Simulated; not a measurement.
# Sn_Sr in SrO (Fm-3m), charge −1, part 2 of 2

Aim: the structure, spin and electronic states of Sn_Sr in SrO (Fm-3m) with charge −1. The model is a cell of 54 host atoms with 1 Sr taken out and 1 Sn put in.

Plane-wave PAW DFT, r2SCAN; relaxation and single points of a defect supercell at fixed charge in a uniform background.

So far: The starting structure; Relaxing the atoms, r2SCAN.

**2. Relaxing the atoms, r2SCAN (continued)**

Level of this step: plane-wave PAW DFT, r2SCAN; relaxation of all atoms of a defect supercell at fixed charge in a uniform background; PAW set soft_1.

Step by step:

```
step  energy less that of the first step (eV)  largest force component (eV/Å)
   1                                   0.0000                          0.6683
   2                                   0.8693                          1.6496
   3                                  -0.4014                          0.2060
   4                                  -0.4427                          0.1561
   5                                  -0.4625                          0.1063
   6                                  -0.4722                          0.1080
   7                                  -0.4986                          0.1484
   8                                  -0.4700                          0.7288
   9                                  -0.5711                          0.1603
  10                                  -0.6053                          0.0436
  11                                  -0.6054                          0.0829
  12                                  -0.6096                          0.0157
  13                                  -0.6096                          0.0157
```

Relaxation steps 2, 8 were tried and not accepted.

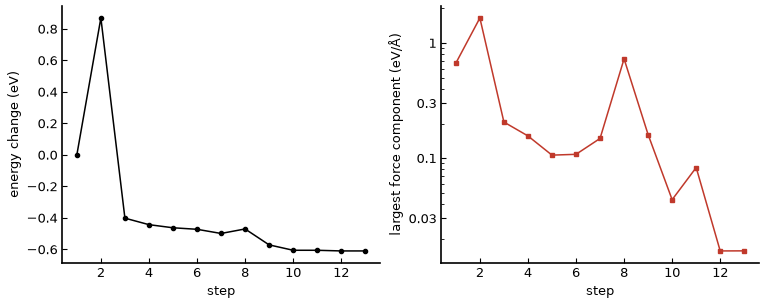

Energy and largest force along the relaxation.

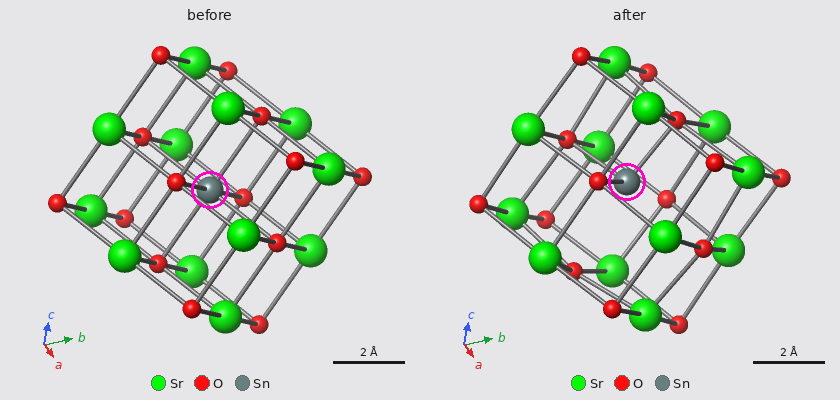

Before and after: the atoms that start within 5 Å of the centre. Sn27, which moves most, is ringed if it is among them.

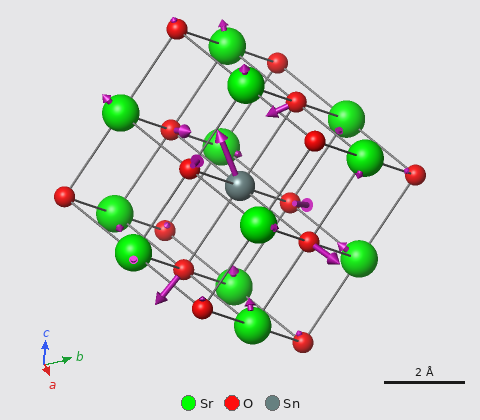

Displacements in the relaxation from the typed sites near the centre, exaggerated, the mean shift taken out; the longest in the cell stands for 0.32 Å.

The atoms that moved most (Å, from the sites as typed, ahead of the random displacement, the mean shift of all atoms taken out):

```
atom      dx      dy      dz  length
Sn27   0.186   0.187  -0.187   0.323
 O52   0.015   0.015   0.235   0.236
 O46  -0.234   0.018  -0.014   0.235
 O34   0.019  -0.234  -0.015   0.235
 O30   0.067   0.067   0.137   0.167
 O36  -0.136   0.056  -0.064   0.160
 O48   0.056  -0.136  -0.064   0.160
  O2  -0.070  -0.070   0.070   0.121
```

The largest force component ends at 0.0157 eV/Å, within the tolerance of 0.02 eV/Å. The energy fell by 0.61 eV, counted from the randomly displaced start.

Neighbours of Sn27 at the end:

```
atom  distance (Å)
 O30         2.262
 O36         2.265
 O48         2.265
 O34         3.010
 O46         3.011
 O52         3.012
Sr23         3.464
Sr11         3.464
Sr29         3.465
```

**3. Single point**

The relaxed structure is kept and the sampling changed to a 2×2×2 shifted mesh. This run also reports how far each state near the gap is spread, and the spin density at the nuclei.

The sampling is now a 2×2×2 shifted mesh.

Contents of qm1_M1.point/input.yaml:

```yaml
crystal:
  checkpoint: "../qm1_M1.relax.run"
  host: checkpoint
total_charge: -1
basis:
  ecutwfc: 500
  xc_grid: 2
hamiltonian:
  xc: r2scan
  pseudopotentials: { kind: paw, paw: { folder: soft_1 } }
kpoints:
  mp_grid: { grid: [2, 2, 2], shift: [0.5, 0.5, 0.5] }
magnetization:
  spin_polarized: true
  initial_magnetization: 1
  spin_locking: { lock_magnetization: hard }
scf:
  occupations: { method: fermi_dirac, width: 0.01 }
  max_iter: 100
output:
  forces: true
  eigenvalues: true
  charged_corrections:
    epsilon: 3.86
    static_epsilon: 21.43
    defect_position: [0.5, 0.5, 0.5]
  eigenstates: { localisation: true }
  populations: true
  efg: {}
checkpoint:
  read: "../qm1_M1.relax.run"
  write: "../qm1_M1.point.run"
  compress: false
  write_wavefunctions: false
  write_every: 100000
```

Started as:

```bash
$ dft run input.yaml --threads 4 --pin off --max-ram 15073MiB --backend cpu --events-out ev --progress --plain --runs-dir out
```

Numbers of over 12 decimals in the logs are rounded to 6 here.

The log of the run:

```text
[...]
crystal.checkpoint: the structure is that of <dir>, a `relax` run, at its step 13: its result, under r2scan at a charge of -1 e; 54 atoms read, 0 with a starting moment; crystal.structure_sha256 for this input is
Sr, Sn: output.efg is read without spin–orbit coupling, which moves field gradients at and beside such atoms by some per cent and up to a factor of two; PAW files take it under magnetization.noncollinear and magnetization.spin_orbit
[...]
Crystal: 54 atoms, lattice volume = 927.516 Å³
Basis set: ecut = 500 eV, 23505 PW (Γ), exchange–correlation on 160×160×160 points (8 copies of the dense FFT grid, shifted against one another)
Bands: 273, of which v1, the nominal top of the filled ones, is band 219 counted from 1 (218 counted from 0)
Symmetry: 1 space group operations
[...]
k-points: 4 of 8 (time reversal used)
[...]
Stability of the state it starts from, as read at its close in the collinear treatment: not read, because the mixer in use, unlike msr1, does not test its closes by its own steps (another_mixer); its run was given moments
Starting moments: Σ|m| = 1 μB on 54 of 54 sites; this step starts from the density that it was given
[...]
SCF iter  10: F=-113898.769369 eV  HF=-113898.769369 eV  |F-HF|=3.46e-9  |Δ(HF+E_count)|=   3.44e-8  Δρ=7.29e-7 (↑7.29e-7 ↓7.28e-7)  dr2=9.13e-9  dr2_τ=2.58e-10  dr2_m=3.74e-11  M=1.000 μB ∫|m|=1.130 μB  ethr=8.33e-12  ⟨swp⟩=3.6  Hψ=5899  notcnv=0
SCF 1 converged in 10 iterations: F = -113898.769369 eV  dr2 = 9.13e-9
[...]
this state was not tested for a lower state beside it, because the mixer in use, unlike msr1, does not test its closes by its own steps (another_mixer; see scf.mixing.algorithm and scf.lower_state_search)
SCF converged after 10 iterations
Magnetization: 1.0000 μB (219.0000 up, 218.0000 down)
Absolute magnetization: 1.1243 μB (∫|ρ↑−ρ↓|, with the PAW one-centre terms)
[...]
Per-site moments (μB) at R_I (Å): [(0.011174, 1.062123), (-0.000801635, 1.039327), (0.011281, 1.062592), [... 51 left out ...]
Free energy (F): -113898.769369 eV
[...]
Internal energy: -113898.768049 eV  (E = F + TS)
E sigma→0 (E₀):  -113898.768709 eV
Entropy (-TS):   -0.001320 eV (-0.024 meV/atom)
Fermi energy:    11.711354 (↑ 11.815127, ↓ 10.236072) eV
[...]
--- Forces (eV/Å), atoms counted from 1 ---
  atom   1  Sr    -0.02802311    -0.02459331    -0.00211342
  atom   2  O      0.01359524     0.01177213    -0.01129968
  [... 22 atoms left out ...]
  atom  25  Sr    -0.00197575    -0.00365512     0.00353090
  [... 1 atom left out ...]
  atom  27  Sn    -0.02682335    -0.03041714     0.03450105
  [... 2 atoms left out ...]
  atom  30  O     -0.00661244    -0.00652791     0.00652843
  atom  31  Sr     0.00503377    -0.00665392    -0.00158159
  [... 2 atoms left out ...]
  atom  34  O      0.00379836     0.02314604    -0.01274516
  [... 1 atom left out ...]
  atom  36  O     -0.01013362     0.02574508    -0.00592436
  [... 6 atoms left out ...]
  atom  43  Sr    -0.00319831     0.00321440    -0.00228356
  [... 2 atoms left out ...]
  atom  46  O      0.02381663     0.00829548    -0.01466200
  [... 1 atom left out ...]
  atom  48  O      0.02531665    -0.01101985    -0.00751874
  [... 3 atoms left out ...]
  atom  52  O      0.00914257     0.00908666    -0.02363944
  [... 2 atoms left out ...]
  max |Σ_I F_I| component: 3.93e-3 eV/Å
--- PAW observables at the nuclei: V_zz in 10²¹ V/m², potentials from the cell's mean, atoms counted from 1 ---
  [... 48 lines on atoms farther from the defect left out ...]
  atom  25  Sr V_zz =    +2.704421   η = 0.3049   by run symmetry: allowed
            electrostatic potential = -5511.282225 V   contact ρ = 414135.560125 e/Å³   contact ρ_s (e/Å³): all electrons -0.055341, valence -0.062592
  [... 2 lines on atoms farther from the defect left out ...]
  atom  27  Sn V_zz =    -9.327697   η = 0.0477   by run symmetry: allowed
[...]
atom  30  O  V_zz =    +4.784834   η = 0.0468   by run symmetry: allowed
[...]
atom  31  Sr V_zz =    +2.618445   η = 0.4472   by run symmetry: allowed
[...]
atom  34  O  V_zz =    -0.451170   η = 0.8013   by run symmetry: allowed
[...]
atom  36  O  V_zz =    +4.786103   η = 0.0472   by run symmetry: allowed
[...]
atom  43  Sr V_zz =    +2.625401   η = 0.4376   by run symmetry: allowed
[...]
atom  46  O  V_zz =    -0.456666   η = 0.7900   by run symmetry: allowed
[...]
atom  48  O  V_zz =    +4.777934   η = 0.0480   by run symmetry: allowed
[...]
atom  52  O  V_zz =    -0.475401   η = 0.7554   by run symmetry: allowed
[...]
--- Charged-cell corrections in eV (Makov–Payne, q = -1.000 e, ε = 3.860 of the electrons, 21.430 with the ions) ---
[...]
E_corr1          = +0.552417  (monopole, q²α_M/2εL)
  F Makov-Payne    = n/a  (the rows are of the electrons' constant alone; dft place-levels tells what screens the charge)
[...]
--- Band table (eV; the first three rows and the last of 8) ---
[...]
[... further k-points left out ...]
--- Löwdin populations: 54 sites ---
  site symbol       q [e]    m [muB]
     0     Sr      8.3330     0.0011
     1      O      7.3815    -0.0021
  [... 22 atoms left out ...]
    24     Sr      8.3329     0.0010
  [... 1 atom left out ...]
    26     Sn     13.3805     0.0115
  [... 2 atoms left out ...]
    29      O      7.1950    -0.0001
    30     Sr      8.3328     0.0010
  [... 2 atoms left out ...]
    33      O      7.3346    -0.0003
  [... 1 atom left out ...]
    35      O      7.1951    -0.0002
  [... 6 atoms left out ...]
    42     Sr      8.3328     0.0010
  [... 2 atoms left out ...]
    45      O      7.3347    -0.0003
  [... 1 atom left out ...]
    47      O      7.1952    -0.0002
  [... 3 atoms left out ...]
    51      O      7.3349    -0.0002
  [... 2 atoms left out ...]
  spilling = 0.019499 (of n_electrons = 437.000000)
```

It took 5.4 min on 4 threads of Arm Neoverse V1, shared host; peak memory 6.6 GiB; 20 min of CPU time.

Under r2SCAN at a 2×2×2 shifted mesh the largest force component on this structure is 0.07 eV/Å.

From eigenstates.tsv, first k-point; energies on the run's zero. The participation number counts the atoms that a state is spread over, of 54; bands count from 0.

```
spin  band  energy (eV)  occupation  participation  largest share on  share
down   212        7.338        1.00           16.9               O34   0.13
down   213        7.356        1.00           19.4               O52   0.14
down   214        7.369        1.00           19.6               O46   0.09
down   215        7.431        1.00           19.9               O52   0.11
down   216        7.432        1.00           20.8               O34   0.10
down   217        8.801        1.00            7.2              Sn27   0.27
down   218       11.842        0.00           48.6               Sr1   0.03
down   219       11.888        0.00           48.1              Sr51   0.03
down   220       11.890        0.00           48.0              Sr51   0.03
down   221       12.268        0.00           37.8              Sn27   0.08
down   222       12.351        0.00           47.3              Sr17   0.04
  up   213        7.356        1.00           19.4               O52   0.14
  up   214        7.369        1.00           19.7               O46   0.09
  up   215        7.431        1.00           20.4               O52   0.10
  up   216        7.433        1.00           21.2               O34   0.09
  up   217        8.795        1.00            7.3              Sn27   0.27
  up   218       11.789        0.94           48.4               Sr1   0.03
  up   219       11.848        0.04           48.1               Sr5   0.03
  up   220       11.850        0.03           47.9              Sr51   0.03
  up   221       12.223        0.00           39.2              Sn27   0.08
  up   222       12.310        0.00           47.4              Sr17   0.04
  up   223       12.323        0.00           46.8               Sr5   0.04
```

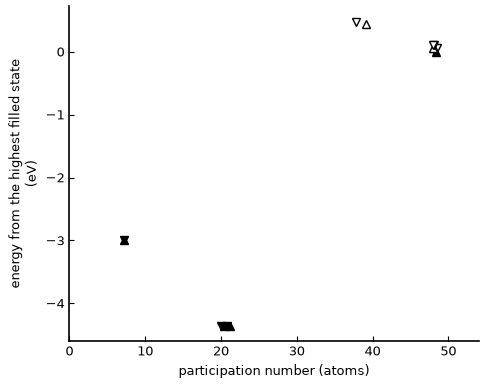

States next to the filling edge at the first k-point: energy against spread. Filled marks are occupied, open marks empty; triangles up and down are the spins.

Löwdin populations of the atoms near the centre, and their excess over far atoms of the same element, which can also hold differences between inequivalent host sites (the log counts sites from 0):

```
atom  distance from the centre (Å)  electrons  excess
Sn27                          0.32     13.381       -
 O30                          2.44      7.195  -0.181
 O36                          2.45      7.195  -0.181
 O48                          2.45      7.195  -0.181
 O34                          2.81      7.335  -0.041
 O46                          2.81      7.335  -0.041
 O52                          2.82      7.335  -0.041
Sr25                          3.56      8.333   0.002
```

The atoms' spheres hold 0.23 of the 1 μB, none over 0.02 μB.

Isotropic hyperfine couplings from the contact spin densities (Fermi contact term with core polarisation, no dipolar part), the largest:

```
atom  isotope  distance from the centre (Å)  contact spin density (e/Å³)  A (MHz)
Sn27    119Sn                          0.32                      -0.0478     11.9
 Sr3     87Sr                          6.31                      -0.0841      2.4
Sr53     87Sr                          6.31                      -0.0841      2.4
 Sr1     87Sr                          6.31                      -0.0835      2.4
Sr47     87Sr                          6.31                      -0.0830      2.4
Sr35     87Sr                          6.31                      -0.0829      2.4
Sr51     87Sr                          6.32                      -0.0826      2.4
 Sr7     87Sr                          6.31                      -0.0814      2.3
Sr19     87Sr                          6.31                      -0.0814      2.3
 Sr5     87Sr                          5.15                      -0.0810      2.3
```

From the caveats of place-levels on the r2SCAN run of this state at a 2×2×2 shifted mesh, each cut to its opening words:

- charge −1 (1 μB): it parts from the run at its places by a charge that spreads by about 3.6 Å along one vector (1.5 Å or more is wide), by its potential at epsilon 3.86, taken [...]
- charge −1 (1 μB): a band-filling correction moves a carrier to the host's band edge, which changes its energy by -0.389 eV
- charge −1 (1 μB): its alignment with the host at atomic sites is doubtful: the cell is too small to show whether the defect's potential has decayed: take a larger one
- charge −1 (1 μB): the far atoms show a dipole or second moment of the defect's charge, for which the correction takes or leaves out 0.064 eV: further moments aren't read, and [...]
- charge −1 (1 μB): its moments are held at its close (magnetization.spin_locking), by a field of 0.090 eV a Bohr magneton, and its energy and levels are of the state that this [...]
- charge −1 (1 μB): flagged: stability check not made

**4. Results**

```
charge                                                                 : −1
total moment                                                           : 1.00 μB, locked in the input
energy gained in the first finished relaxation of this state as set up : 0.61 eV, from the randomly displaced start
largest displacement from the ideal sites                              : 0.32 Å
neighbours of Sn27                                                     : O 2.26, O 2.26, O 2.26, O 3.01, O 3.01, O 3.01 Å
move of Sn27 off its site                                              : 0.32 Å
states at the filling edge                                             : highest filled above lowest empty
```

What this shows: At charge −1 the cell relaxes by 0.61 eV from its start (a figure that depends in part on that start) in its first finished relaxation; after the last one (r2SCAN) atoms stand up to 0.32 Å from the ideal sites. place-levels (r2SCAN) holds charge −1 at 1 μB, and puts (0/−1) at 3.83 eV (with band filling) above the valence top, with a gap of 3.80 eV. The energy fell by 0.610 eV from the randomly displaced start; against the sites as typed, Sn27 ends farthest off, by 0.32 Å, once the mean shift is taken out. Against a neutral run at the same places, place-levels reads the difference in charge as wide (3.63 Å where it is widest against the cell, wide from 1.55 Å); the carrier so read can be that of either run. Under r2SCAN at a 2×2×2 shifted mesh, the highest filled level lies above the lowest empty one, over k-points or spin channels, under a smearing of 0.01 eV. Under r2SCAN at a 2×2×2 shifted mesh, the place-levels run that reads this state adds a band-filling term of -0.39 eV, which it does where it finds carriers beyond a band edge of the host. Under r2SCAN the spin or a carrier reads as spread out; as far as it is, those hyperfine couplings shrink as the cell grows and aren't those of a centre alone. What this leaves open: r2SCAN makes the gap too small and tends to spread out bound carriers; spin–orbit coupling, which can matter with heavy atoms, is left out.

[Logs are printed without paths, hosts, clocks, repeated set-up lines and the standing remarks that a program may print on its own settings, such as how far it seeks lower states.]

[Hosts, paths, dates, database ids (printed as entryN), source tags and the programs' standing remarks are cut or masked in the printed files.]

[A defect's name tells the site on which it was built; relaxed atoms can leave that site.]

[For some hosts the program warned that the k-mesh of the response run may be too coarse for force constants and the static dielectric constant; such warnings are not shown here.]
